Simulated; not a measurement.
# How much light does one layer of CdH₂O₂ absorb?

A sheet of CdH₂O₂, a = 3.577 Å in the plane. Its cell was built from a single layer of ZnH₂O₂, with all Zn replaced by Cd. The run used PBE, for independent particles, on a mesh of 12 × 12 × 1 k-points, with Gaussian lines of 0.25 eV full width. The curve is for a free sheet in a vacuum, with light falling on it at a right angle.

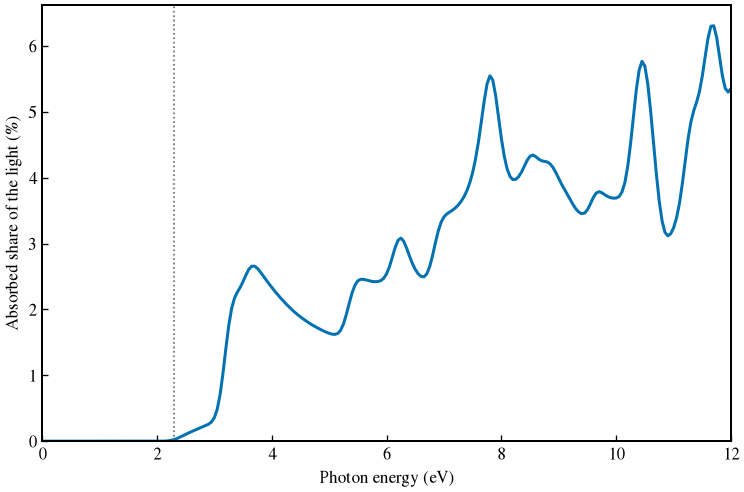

The dotted line marks the smallest vertical gap on the mesh, 2.29 eV. In the range drawn absorption is strongest at 11.7 eV, where the sheet takes up 6.3 % of the light. The first maximum lies at 3.7 eV with 2.7 %. At 3 eV it absorbs 0.4 %.

Weak waves in the curves can still stem from the k-mesh. The attraction between electron and hole, which binds excitons especially strongly in sheets, is left out. Local fields are left out too. PBE as a rule gives too small a gap, which the missing attraction, strong in sheets, offsets in part. Whether the sheet is stable in this form isn't tested.

Unless a measurement is named, the values are calculated.

Measured cost: 9.3 s on 4 threads of Intel Xeon Platinum 8488C (Sapphire Rapids), shared host (SCF and optical response, PBE, CdH2O2, 5 atoms, k-mesh 9×9×1, cutoff 420 eV, dense mesh 12×12×1).
